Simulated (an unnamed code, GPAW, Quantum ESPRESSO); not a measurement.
# Bands by layer and vacuum level of monolayer T-MnS2, part 2 of 8

Aim: the bands that angle-resolved photoemission would see on monolayer T-MnS2, and the vacuum level.

unnamed code, Quantum ESPRESSO 7.5 and GPAW 26.7.0; DFT, LDA, plane-wave PAW, default files, scalar-relativistic (the session's first sound run).

So far. Step 2 (The crystal that the slab is cut from): This run is spin-polarised, with a net moment of 2.92 μB a cell. At the Fermi level the DOS is 1.03 states/eV a cell, and on the broadened curves S 3p holds 52 % of the total there.

## 3. Relaxation

System of this step: MnS2. The cell holds 3 atoms: 2 S and 1 Mn. Its edges and angles: a = 3.362 Å, b = 3.362 Å, c = 17.614 Å, α = 90.0°, β = 90.0°, γ = 120.0°. It derives from MnS2. How the cell was made: sheets cut from a layered crystal; 1 sheet. Regions: L1, 1 atom (1 S); L2, 1 atom (1 Mn); L3, 1 atom (1 S). Vacuum lies along c.

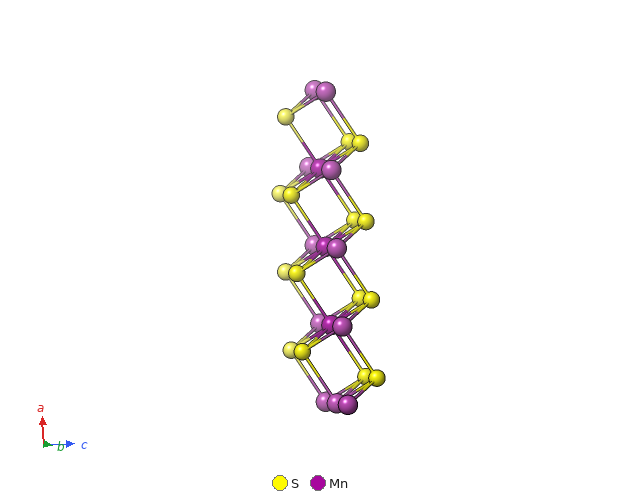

The cell of this step (sulfur yellow, manganese purple). 3×1×1 cells are drawn. Some periodic images of atoms are drawn too.

Levels and vacuum steps follow bond lengths, so the atoms are relaxed first. A dispersion term is on. Its parameters are those fitted for PBE, a rough choice beside LDA, which binds strongly by itself.

Input file input.yaml:

```yaml
crystal:
  lattice:
    - [3.362158191, 0.0, 0.0]
    - [-1.681079095, 2.911714405, 0.0]
    - [0.0, 0.0, 17.6141279083]
  atoms:
    - { symbol: S, position: [0.0, 0.0, 0.574205431] }
    - { symbol: Mn, position: [0.666666667, 0.333333333, 0.5], spin: 4.0 }
    - { symbol: S, position: [0.333333333, 0.666666667, 0.425794569] }
magnetization:
  spin_polarized: true
kpoints:
  mp_grid: { grid: [12, 12, 1] }
scf:
  occupations: { method: fermi_dirac, width: 0.05 }
  n_extra_bands: 8
hamiltonian:
  xc: lda
  pseudopotentials: { kind: paw }
  dispersion: d3bj
output:
  forces: true
  write_potential: true
  volumetric_format: []
relax:
  f_tol: 0.03
  max_steps: 45
```

Started as:

```bash
$ dft run input.yaml --threads 8 --pin off --max-ram 14336MiB --backend cpu --events-out ev --progress --plain --runs-dir out
```

Numbers of over 12 decimals in the logs are rounded to 6 here.

Output:

```text
Warning: the engine holds no damping parameters fitted to this dispersion correction and functional, so the run takes those fitted to pbe (hamiltonian.dispersion, under Limitations)
[...]
Crystal: 3 atoms, lattice volume = 172.436 Å³
Basis set: ecut = 420 eV, 3383 PW (Γ)
Bands: 22, of which v1, the nominal top of the filled ones, is band 14 counted from 1 (13 counted from 0)
Symmetry: 12 space group operations
[...]
k-points: 19 of 144
[...]
Starting moments: Σ|m| = 4 μB on 1 of 3 sites
[...]
SCF iter   1: F=—  HF=-5582.600675 eV  |F-HF|=—  |Δ(HF+E_count)|=         —  Δρ=3.27e-2 (↑3.27e-2 ↓1.43e-2)  dr2=2.12e0  dr2_m=4.79e-1  M=3.000 μB ∫|m|=3.605 μB  β_m=0.30  ethr=3.10e-3  ⟨swp⟩=10.7  Hψ=5714  notcnv=0  defer=6
[...]
SCF iter  12: F=-5582.275103 eV  HF=-5582.275103 eV  |F-HF|=5.77e-9  |Δ(HF+E_count)|=   1.22e-9  Δρ=1.04e-6 (↑6.12e-7 ↓1.04e-6)  dr2=6.20e-9  dr2_m=9.61e-11  M=2.917 μB ∫|m|=3.085 μB  ethr=7.97e-11  ⟨swp⟩=6.9  Hψ=4199  notcnv=0
SCF 1 converged in 12 iterations: F = -5582.275103 eV  dr2 = 6.20e-9
[...]
relax step   1: F+E_penalty+E_count = -5582.27510270 eV  Δ(F+E_penalty+E_count) = +0.000e0 eV  max|allowed force component| = 6.768e-1 eV/Å  Δτ_max = 0.0000 Å  (12 SCF iters, dr2 threshold 2.25e-5 eV, accepted)
[...]
Starting moments: Σ|m| = 4 μB on 1 of 3 sites; this step starts from the density that it was given
[...]
iter 1 solved again at ethr=1.93e-5 eV; its pass at ethr=3.10e-3 eV (dr2=5.20e-3 eV) is discarded
SCF iter   1: F=—  HF=-5582.316786 eV  |F-HF|=—  |Δ(HF+E_count)|=         —  Δρ=1.66e-3 (↑1.66e-3 ↓9.66e-4)  dr2=5.68e-3  dr2_m=1.14e-3  M=2.955 μB ∫|m|=3.094 μB  β_m=0.30  ethr=1.93e-5  ⟨swp⟩=3.4  Hψ=3884  notcnv=0  defer=65
[...]
spin=Collinear: LDOS preconditioning applied to the charge; magnetization (m = ρ↑ − ρ↓) channel mixes plain (no charge-response kernel on spin).
SCF iter   2: F=—  HF=-5582.315578 eV  |F-HF|=—  |Δ(HF+E_count)|=   1.21e-3  Δρ=1.01e-3 (↑1.01e-3 ↓6.14e-4)  dr2=1.27e-3  dr2_m=6.16e-4  M=2.952 μB ∫|m|=3.090 μB  β_m=0.48  ethr=1.93e-5  ⟨swp⟩=2.3  Hψ=1047  notcnv=0  defer=66
[...]
SCF iter   6: F=-5582.316476 eV  HF=-5582.316477 eV  |F-HF|=6.57e-7  |Δ(HF+E_count)|=   4.86e-6  Δρ=1.49e-5 (↑1.49e-5 ↓1.03e-5)  dr2=9.26e-7  dr2_m=2.97e-8  M=2.949 μB ∫|m|=3.080 μB  ethr=7.54e-8  ⟨swp⟩=10.1  Hψ=5980  notcnv=0
SCF 2 converged in 6 iterations: F = -5582.316476 eV  dr2 = 9.26e-7
relax step   2: F+E_penalty+E_count = -5582.31647630 eV  Δ(F+E_penalty+E_count) = -4.137e-2 eV  max|allowed force component| = 1.296e-1 eV/Å  Δτ_max = 0.0509 Å  (6 SCF iters, dr2 threshold 2.86e-5 eV, accepted)
SCF iter   1: F=—  HF=-5582.318031 eV  |F-HF|=—  |Δ(HF+E_count)|=         —  Δρ=4.33e-4 (↑4.33e-4 ↓2.87e-4)  dr2=5.65e-4  dr2_m=5.62e-5  M=2.958 μB ∫|m|=3.085 μB  β_m=0.65  ethr=1.09e-5  ⟨swp⟩=4.0  Hψ=2486  notcnv=0  defer=66
[...]
SCF iter   6: F=-5582.317986 eV  HF=-5582.317986 eV  |F-HF|=1.93e-8  |Δ(HF+E_count)|=   1.29e-6  Δρ=5.12e-6 (↑5.12e-6 ↓2.07e-6)  dr2=2.44e-8  dr2_m=1.56e-8  M=2.955 μB ∫|m|=3.080 μB  ethr=3.56e-9  ⟨swp⟩=8.8  Hψ=5651  notcnv=0
SCF 3 converged in 6 iterations: F = -5582.317986 eV  dr2 = 2.44e-8
relax step   3: F+E_penalty+E_count = -5582.31798559 eV  Δ(F+E_penalty+E_count) = -1.509e-3 eV  max|allowed force component| = 1.193e-4 eV/Å  Δτ_max = 0.0116 Å  (6 SCF iters, dr2 threshold 1.05e-6 eV, accepted)
[...]
SCF iter   3: F=-5582.317986 eV  HF=-5582.317986 eV  |F-HF|=1.16e-8  |Δ(HF+E_count)|=   4.67e-9  Δρ=2.64e-6 (↑4.32e-7 ↓2.64e-6)  dr2=1.42e-8  dr2_m=3.22e-9  M=2.955 μB ∫|m|=3.080 μB  ethr=2.94e-11  ⟨swp⟩=6.8  Hψ=4744  notcnv=0
SCF 4 converged in 3 iterations: F = -5582.317986 eV  dr2 = 1.42e-8
relax step   4: F+E_penalty+E_count = -5582.31798560 eV  Δ(F+E_penalty+E_count) = -4.149e-9 eV  max|allowed force component| = 1.666e-4 eV/Å  Δτ_max = 0.0000 Å  (3 SCF iters, accepted)
NSCF: frozen V_eff on 19 k-points
the band table was solved once a step of the walk had ended and its energy, with any forces and stress, was formed, with the checks that follow a solve (6605 applications of the Hamiltonian). They found nothing against the state; the energy, forces and stress were not computed again (output.eigenvalues in the input reference)
WARN: The output density's exchange-correlation potential varies sharply where the density is thin. Do not read a vacuum level from v_tot or v_xc, or from such a field of the output density. On a cell that repeats whose density bears no net charge and no dipole along the vacuum's axis use v_es (v_loc + v_h of the components); under efield.dipole_correction with no amplitude use v_es + v_field, which holds any externa [...]
SCF converged after 3 iterations
Magnetization: 2.9555 μB (14.9777 up, 12.0223 down)
Absolute magnetization: 3.0797 μB (∫|ρ↑−ρ↓|, with the PAW one-centre terms)
[...]
Per-site moments (μB) at R_I (Å): [(0.00955748, 0.951160), (2.652420, 0.951160), (0.00955748, 0.951160)]
Free energy (F): -5582.317986 eV
[...]
Internal energy: -5582.311409 eV  (E = F + TS)
E sigma→0 (E₀):  -5582.314697 eV
Entropy (-TS):   -0.006576 eV (-2.192 meV/atom)
Fermi energy:    -1.733586 eV
[...]
--- Forces (eV/Å), atoms counted from 1 ---
  atom   1  S      0.00000000     0.00000000    -0.00016662
  atom   2  Mn    -0.00000000    -0.00000000     0.00000000
  atom   3  S      0.00000000     0.00000000     0.00016662
  max |Σ_I F_I| component: 9.25e-18 eV/Å
--- Band table (eV; the first three rows and the last of 38) ---
  k-point 0 ↑: bands = [... 10 lower, -4.2220, -2.9809, -2.7470, -1.7422, -1.7422, 0.5781, 0.5781, 3.6231, ... 4 higher]
  k-point 1 ↑: bands = [... 10 lower, -4.2874, -3.1031, -2.6005, -1.9469, -1.7732, 0.1808, 0.4955, 3.7729, ... 4 higher]
  k-point 2 ↑: bands = [... 10 lower, -4.4327, -3.4139, -2.3490, -2.2544, -1.9241, -0.5326, 0.3478, 4.1460, ... 4 higher]
  k-point 18 ↓: bands = [... 10 lower, -3.9729, -3.9729, -1.3339, -0.6337, -0.6337, 0.7110, 0.7110, 5.7896, ... 4 higher]
--- Relaxed structure (4 steps of the walk, 4 accepted, 0 SCFs on fresh bases) ---
  F+E_penalty+E_count = -5582.31798560 eV   max|allowed force component| = 1.666e-4 eV/Å
  atoms:
    - { symbol: S, position: [-1.4829457271356557e-18, -3.973541100051828e-19, 0.570656] }
    - { symbol: Mn, position: [0.666667, 0.333333, 0.500000] }
    - { symbol: S, position: [0.333333, 0.666667, 0.429344] }
```

It took 8.6 s on 8 threads of Arm Neoverse N1, shared host; peak memory 0.59 GiB; 58 s of CPU time.

Relaxation path:

```tsv
step	energy less that of the first step (eV)	largest force component (eV/Å)
1	0.0000	0.6768
2	-0.0414	0.1296
3	-0.0429	0.0001
4	-0.0429	0.0002
```

Forces are held to the 12 operations that the run works with; a distortion that breaks them can't arise in this run.

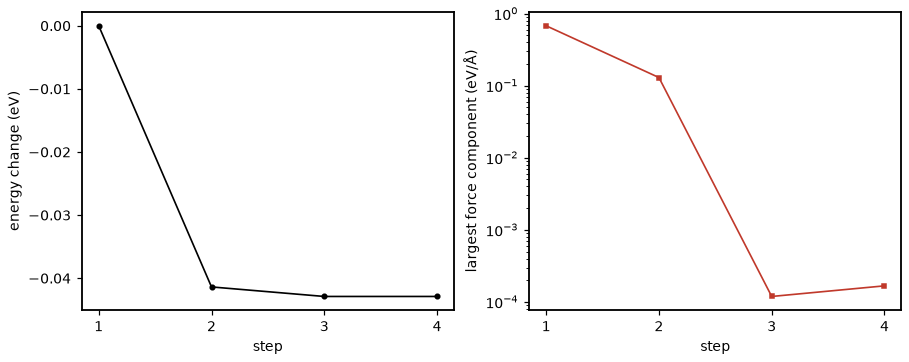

Energy and largest force along the relaxation.

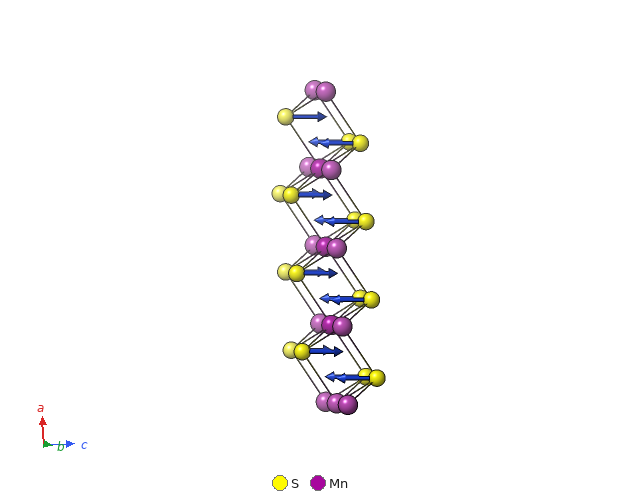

Displacements in the relaxation, exaggerated; the longest in the cell stands for 0.06 Å. 3×1×1 cells are drawn. Some periodic images of atoms are drawn too.

The atoms that moved most (Å):

```tsv
atom	dx	dy	dz	length
S3	0.000	0.000	0.063	0.063
S1	0.000	0.000	-0.063	0.063
```

Final coordinates:

```xyz
3
Lattice="3.3622 0.0000 0.0000 -1.6811 2.9117 0.0000 0.0000 0.0000 17.6141" Properties=species:S:1:pos:R:3
S     0.0000    0.0000   10.0516
Mn    1.6811    0.9706    8.8071
S     0.0000    1.9411    7.5625
```

This step gave:

```yaml
free_energy: -5582.3180 eV
energy_at_zero_smearing: -5582.3147 eV
smearing_term_ts: 0.006576 eV
fermi_energy: -1.734 eV
magnetization: 2.955 μB
absolute_magnetization: 3.080 μB
site_moments: 0.009557, 2.652, 0.009557 μB
```

The relaxation ends 14 meV an atom lower, with a largest force component of 1.7e-4 eV/Å.

(Part 2 of 8 ends here.)

[Logs are printed without paths, hosts, clocks, repeated set-up lines and the standing remarks that a program may print on its own settings, such as how far it seeks lower states.]

[Hosts, paths, dates, database ids (printed as entryN), source tags and the programs' standing remarks are cut or masked in the printed files.]

[Maps of the electrostatic potential energy from the unnamed code leave out the sawtooth potential of an applied field or a dipole correction, so their vacuum need not be flat; work functions include it.]
